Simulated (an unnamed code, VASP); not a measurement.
**Cross-check of Cr2O3 (Eskolaite) between VASP and the unnamed code**

Wanted: the spread between two codes on one cell, functional and k mesh. The cell is taken from a series of runs on this material, whose earlier steps may have relaxed or scaled it; both programs get it as it stands.

Program: the unnamed code. Level of theory: plane waves, with VASP 6.6.1 beside it; single point at PBE. Results are calculated unless marked as measured.

In doubt: warnings of the run leave room for a lower electronic state, so energies may not be the lowest and differences between runs may mislead.

## 1. The structure

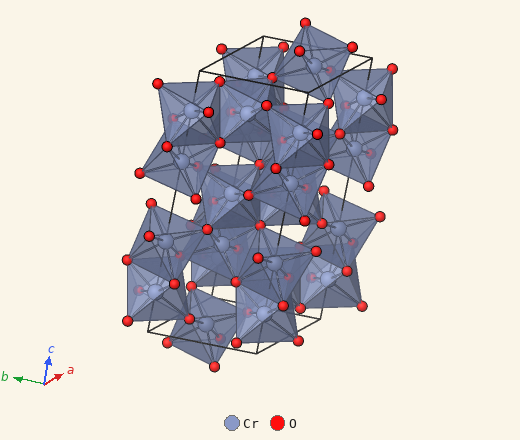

The cell as given, from a free direction (chromium light blue, oxygen red). This picture shows the conventional cell, with its axes. Some periodic images of atoms are drawn too.

## 2. The unnamed code: single point, PBE

The unnamed code runs on its default PAW (the set named soft_2) files.

With cell and atoms fixed, the geometry can't cause a difference; cores, projectors, grids and the points listed under the comparison can.

Input file input.yaml:

```yaml
crystal:
  lattice:
    - [2.4785, 1.4309626422, 4.5307666667]
    - [-2.4785, 1.4309626422, 4.5307666667]
    - [0.0, -2.8619252844, 4.5307666667]
  atoms:
    - { symbol: Cr, position: [0.34748, 0.34748, 0.34748], spin: 3.0 }
    - { symbol: Cr, position: [0.15252, 0.15252, 0.15252], spin: 3.0 }
    - { symbol: Cr, position: [0.65252, 0.65252, 0.65252], spin: 3.0 }
    - { symbol: Cr, position: [0.84748, 0.84748, 0.84748], spin: 3.0 }
    - { symbol: O, position: [0.5558, 0.25, 0.9442] }
    - { symbol: O, position: [0.25, 0.9442, 0.5558] }
    - { symbol: O, position: [0.9442, 0.5558, 0.25] }
    - { symbol: O, position: [0.4442, 0.75, 0.0558] }
    - { symbol: O, position: [0.75, 0.0558, 0.4442] }
    - { symbol: O, position: [0.0558, 0.4442, 0.75] }
magnetization:
  spin_polarized: true
kpoints:
  mp_grid: { grid: [6, 6, 6] }
scf:
  occupations: { method: fermi_dirac, width: 0.05 }
hamiltonian:
  xc: pbe
  pseudopotentials: { kind: paw }
output:
  optics:
    e_range: [0, 14]
    de: 0.05
    sigma: 0.15
    nscf_kmesh: { grid: [6, 6, 6] }
    bands: { spectra_wanted_up_to: 14 }
```

On the command line:

```console
$ dft run input.yaml --threads 4 --pin off --max-ram 8192MiB --backend cpu --events-out ev --progress --plain --runs-dir out
```

Numbers of over 12 decimals in the logs are rounded to 6 here.

Output:

```text
Engine: dft, x86_64-unknown-linux-gnu
Pseudopotentials: kind: paw
Pseudopotential: Cr, paw, valence charge 14, recommended cutoff 420 eV (normal), Cr.paw
Pseudopotential: O, paw, valence charge 6, recommended cutoff 420 eV (normal), O.paw
Functional definition: PBE
  parameter kappa = 0.804
  parameter beta = 0.066725
  exchange = pbe_x(kappa = kappa, mu = beta*pi^2/3)
  correlation = pbe_c(beta = beta)
Crystal: 10 atoms, lattice volume = 96.414 Å³
Basis set: ecut = 420 eV, 1857 PW (Γ)
Bands: 63, of which v1, the nominal top of the filled ones, is band 46 counted from 1 (45 counted from 0)
Symmetry: 12 space group operations
Space group: R-3c (ITA 167), of the structure as read, at distance tolerance 4.6e-5 Å
Magnetic group: BNS 167.103 (UNI 1333), of the structure as read, at distance tolerance 4.6e-5 Å
k-points: 32 of 216
Non-local potential: Cr, projectors of the file, l = 0: 3, l = 1: 2, l = 2: 3, l = 3: 1
Non-local potential: O, projectors of the file, l = 0: 2, l = 1: 2, l = 2: 1
PAW form: soft (Blöchl's): semilocal exchange-correlation on the pseudo side does not see the compensation charge
PAW one-centre angular grid: Cr, 590 points (default); XC on 64 Gauss nodes
PAW one-centre angular grid: O, 110 points (default); XC on 64 Gauss nodes
Initial density: superposition of atomic densities (chi_scale 0.1, normalization cell, long waves kept (reshape's long-wave potential 0.01 eV rms))
Starting moments: Σ|m| = 12 μB on 4 of 10 sites
Initial wavefunctions: pseudopotential atomic-orbital guess
Functional: x = pbe(κ = 0.804, μ = 0.219515), c = pbe(β = 0.066725)
iter 1 solved again at ethr=1.75e-3 eV; its pass at ethr=3.10e-3 eV (dr2=1.61e0 eV) is discarded
SCF iter   1: F=—  HF=-16920.334772 eV  |F-HF|=—  |Δ(HF+E_count)|=         —  Δρ=5.57e-2 (↑5.57e-2 ↓4.41e-2)  dr2=1.61e0  dr2_m=1.54e0  M=11.989 μB ∫|m|=12.197 μB  β_m=0.30  ethr=1.75e-3  ⟨swp⟩=1.0  Hψ=17699  notcnv=0
Mixer restart at iter 1: flushing history
preconditioner: auto → Resta (q_TF=auto, 2.707 Å⁻¹)  ε∞=8.3  [insulator: Δε(μ)=0.232 eV  Ē_g=10.851 eV  σ=0.050 eV  W_gap=0.81  n_scr=26 (ndim 8)  ℏωp=29.3 eV  f_vac=0.000  D(μ)=0.20/eV (n_scr^D=0)  ε∞_Penn≈8.3]
spin=Collinear: Resta preconditioning applied to the charge; magnetization (m = ρ↑ − ρ↓) channel mixes plain (no charge-response kernel on spin).
SCF iter   2: F=—  HF=-16920.033393 eV  |F-HF|=—  |Δ(HF+E_count)|=   3.01e-1  Δρ=4.16e-2 (↑4.16e-2 ↓3.18e-2)  dr2=7.97e-1  dr2_m=8.33e-1  M=11.996 μB ∫|m|=12.199 μB  β_m=0.65  ethr=1.75e-3  ⟨swp⟩=2.0  Hψ=5086  notcnv=0
SCF iter   3: F=—  HF=-16919.940719 eV  |F-HF|=—  |Δ(HF+E_count)|=   9.27e-2  Δρ=6.12e-3 (↑6.12e-3 ↓4.05e-3)  dr2=8.98e-2  dr2_m=3.01e-3  M=12.000 μB ∫|m|=12.156 μB  β_m=0.61  ethr=8.67e-4  ⟨swp⟩=2.1  Hψ=8305  notcnv=0  defer=87
SCF iter   4: F=—  HF=-16919.938814 eV  |F-HF|=—  |Δ(HF+E_count)|=   1.90e-3  Δρ=2.34e-3 (↑1.79e-3 ↓2.34e-3)  dr2=1.14e-2  dr2_m=7.40e-4  M=12.000 μB ∫|m|=12.155 μB  β_m=0.80  ethr=9.76e-5  ⟨swp⟩=2.5  Hψ=7015  notcnv=0  defer=87
SCF iter   5: F=—  HF=-16919.944041 eV  |F-HF|=—  |Δ(HF+E_count)|=   5.23e-3  Δρ=6.03e-4 (↑6.03e-4 ↓5.51e-4)  dr2=1.50e-3  dr2_m=5.52e-5  M=12.000 μB ∫|m|=12.144 μB  β_m=0.90  ethr=1.24e-5  ⟨swp⟩=2.0  Hψ=6550  notcnv=0  defer=87
SCF iter   6: F=—  HF=-16919.944971 eV  |F-HF|=—  |Δ(HF+E_count)|=   9.30e-4  Δρ=2.17e-4 (↑2.17e-4 ↓1.74e-4)  dr2=2.23e-4  dr2_m=2.80e-6  M=12.000 μB ∫|m|=12.142 μB  β_m=0.92  ethr=1.63e-6  ⟨swp⟩=2.5  Hψ=6996  notcnv=0  defer=87
SCF iter   7: F=—  HF=-16919.945065 eV  |F-HF|=—  |Δ(HF+E_count)|=   9.38e-5  Δρ=1.22e-4 (↑1.22e-4 ↓6.74e-5)  dr2=2.48e-5  dr2_m=1.27e-6  M=12.000 μB ∫|m|=12.141 μB  β_m=0.96  ethr=2.43e-7  ⟨swp⟩=2.5  Hψ=6627  notcnv=0  defer=87
SCF iter   8: F=—  HF=-16919.945080 eV  |F-HF|=—  |Δ(HF+E_count)|=   1.47e-5  Δρ=4.56e-5 (↑3.19e-5 ↓4.56e-5)  dr2=4.79e-6  dr2_m=6.91e-8  M=12.000 μB ∫|m|=12.142 μB  β_m=0.98  ethr=2.69e-8  ⟨swp⟩=2.5  Hψ=6636  notcnv=0  defer=87
SCF iter   9: F=—  HF=-16919.945082 eV  |F-HF|=—  |Δ(HF+E_count)|=   1.86e-6  Δρ=1.67e-5 (↑1.67e-5 ↓9.98e-6)  dr2=5.79e-7  dr2_m=1.51e-8  M=12.000 μB ∫|m|=12.142 μB  β_m=0.99  ethr=5.21e-9  ⟨swp⟩=2.0  Hψ=5683  notcnv=0  defer=87
SCF iter  10: F=—  HF=-16919.945082 eV  |F-HF|=—  |Δ(HF+E_count)|=   1.62e-7  Δρ=2.77e-6 (↑2.77e-6 ↓2.73e-6)  dr2=2.33e-8  dr2_m=1.57e-10  M=12.000 μB ∫|m|=12.142 μB  β_m=0.98  ethr=6.30e-10  ⟨swp⟩=2.0  Hψ=5439  notcnv=0  defer=87
SCF iter  11: F=—  HF=-16919.945082 eV  |F-HF|=—  |Δ(HF+E_count)|=   1.07e-8  Δρ=9.43e-7 (↑9.43e-7 ↓6.64e-7)  dr2=1.92e-9  dr2_m=4.85e-11  M=12.000 μB ∫|m|=12.142 μB  β_m=0.91  ethr=2.53e-11  ⟨swp⟩=2.0  Hψ=6433  notcnv=0  defer=87
SCF iter  12: F=—  HF=-16919.945082 eV  |F-HF|=—  |Δ(HF+E_count)|=  1.64e-10  Δρ=3.09e-7 (↑3.09e-7 ↓1.68e-7)  dr2=1.80e-10  dr2_m=9.47e-12  M=12.000 μB ∫|m|=12.142 μB  β_m=0.96  ethr=2.08e-12  ⟨swp⟩=2.0  Hψ=5449  notcnv=0  defer=87
SCF iter  13: F=—  HF=-16919.945082 eV  |F-HF|=—  |Δ(HF+E_count)|=  4.73e-11  Δρ=2.99e-8 (↑2.99e-8 ↓1.74e-8)  dr2=1.49e-12  dr2_m=1.49e-13  M=12.000 μB ∫|m|=12.142 μB  β_m=0.97  ethr=1.00e-12  ⟨swp⟩=1.0  Hψ=4032  notcnv=0  defer=87
SCF iter  14: F=-16919.945082 eV  HF=-16919.945082 eV  |F-HF|=0.00e0  |Δ(HF+E_count)|=  3.64e-12  Δρ=1.70e-8 (↑1.70e-8 ↓1.28e-8)  dr2=7.04e-13  dr2_m=7.50e-15  M=12.000 μB ∫|m|=12.142 μB  ethr=1.00e-12  ⟨swp⟩=4.5  Hψ=9446  notcnv=0
SCF 1 converged in 14 iterations: F = -16919.945082 eV  dr2 = 7.04e-13
  greatest PAW one-centre occupation: 1.000 electrons in one spin orbital (limit 2), on the Cr atom at site 3 (counted from 0), in its partial waves of l = 0
WARN: an SCF from antiferromagnetic starting moments (3.00, -3.00, -3.00, 3.00, 0.00, 0.00, 0.00, 0.00, 0.00, 0.00 Bohr magnetons, atom by atom) was not made, by what the run has read of turns of its moments that order reads lower: the deck asks for what bars it, or types moments that do (magnetization.spin_polarized, in the input reference, names some of the keys), or the run goes by scf.lower_state_search: light, the default, which as a rule tries one only behind a close that has lost an order of both signs, or on which an open d or half-filled 4f shell of a PAW file has lost a moment that was set nearer to Hund's than to what is left; [rest of the remark cut]
NSCF: frozen V_eff on 32 k-points
output.optics: what the bands over the 95 summed would add to eps1, eps2 and the energy-loss function is held between a lower and an upper bound (7 Lanczos steps). eps1, eps2 and their loss function (loss_summed_bands) are given on every row as the summed bands alone make them. Along an axis, on a row where the two bounds hold the loss function to about 1 % of the greater of itself and 0.5 % of |1/eps|, its cell (loss_completed) is given, with the completed eps1 and eps2 that it is formed of (a cell that is left empty reads nan in the table and null in the record). The two bounds hold it so along every axis on all 281 rows up to 14.000 eV. [rest of the remark cut]
SCF converged after 14 iterations
Magnetization: 11.9997 μB (51.9998 up, 40.0002 down)
Absolute magnetization: 12.1495 μB (∫|ρ↑−ρ↓|, with the PAW one-centre terms)
Spin contamination: 0.0705 ħ² per cell (⟨S²⟩ above its minimum at these occupations)
Per-site moments (μB) at R_I (Å): [(2.411197, 0.810299), (2.411197, 0.810299), (2.411197, 0.810299), (2.411197, 0.810299), (0.015402, 0.810299), (0.015402, 0.810299), (0.015402, 0.810299), (0.015402, 0.810299), (0.015402, 0.810299), (0.015402, 0.810299)]
Free energy (F): -16919.945082 eV
Harris-Foulkes:  -16919.945082 eV  (|F-HF|=0.00e0)
Internal energy: -16919.944938 eV  (E = F + TS)
E sigma→0 (E₀):  -16919.945010 eV
Entropy (-TS):   -0.000144 eV (-0.014 meV/atom)
Fermi energy:    13.300492 eV
--- Per-component energies (eV) ---
  E_band       = -854.252275
  E_kinetic    = 2417.488016
  E_local      = -7891.350864  (includes V_loc(G=0)·N_el)
  E_nonlocal   = 614.136787
  E_hartree    = 3226.042081
  E_xc         = -997.615796
  E_vxc        = -1272.556350  (∫ρ·V_xc dr)
  E_paw        = -5733.926310  (= ΣΔE_a)
  E_vpaw       = -1174.070423  (= ΣTr[D̂ρ^β])
  E_aug_tail   = 0.016445  (compensation charges beyond the density's cutoff)
  E_ewald      = -8554.735299
  E_smearing   = -0.000144  (= −TS)
  E_closure    = -0.000000  (closes the sum)
  Σ components = -16919.945082   (vs F -16919.945082, Δ=0.00e0)
--- Band table (eV; the first three rows and the last of 64) ---
  k-point 0 ↑: bands = [... 42 lower, 11.2510, 11.6785, 11.6785, 11.8062, 11.8523, 11.8523, 12.5862, 12.6998, ... 13 higher]
  k-point 1 ↑: bands = [... 42 lower, 11.4775, 11.6715, 11.7465, 11.8894, 11.9550, 11.9616, 12.5611, 12.5961, ... 13 higher]
  k-point 2 ↑: bands = [... 42 lower, 11.7951, 11.8453, 11.9406, 12.0210, 12.1684, 12.1846, 12.3621, 12.4079, ... 13 higher]
  k-point 31 ↓: bands = [... 42 lower, 14.7777, 14.7777, 14.9462, 14.9462, 15.0056, 15.0056, 15.0056, 15.0056, ... 13 higher]
```

The job ended after 4.3 min (4 threads of Intel Xeon at 2.50GHz (Skylake/Cascade Lake), shared host; peak memory 2.9 GiB).

Reading the cycles: dr2 is the Hartree energy of the density residual (eV), the measure of convergence; HF is the Harris–Foulkes estimate of the energy, which meets the free energy F at convergence.

(Part 1 of 2 ends here.)

[Lines on the potential files, build, host, timing and source positions are cut from VASP's logs without a mark.]

[Logs are printed without paths, hosts, clocks, repeated set-up lines and the standing remarks that a program may print on its own settings, such as how far it seeks lower states.]

[Hosts, paths, dates, database ids (printed as entryN), source tags and the programs' standing remarks are cut or masked in the printed files.]
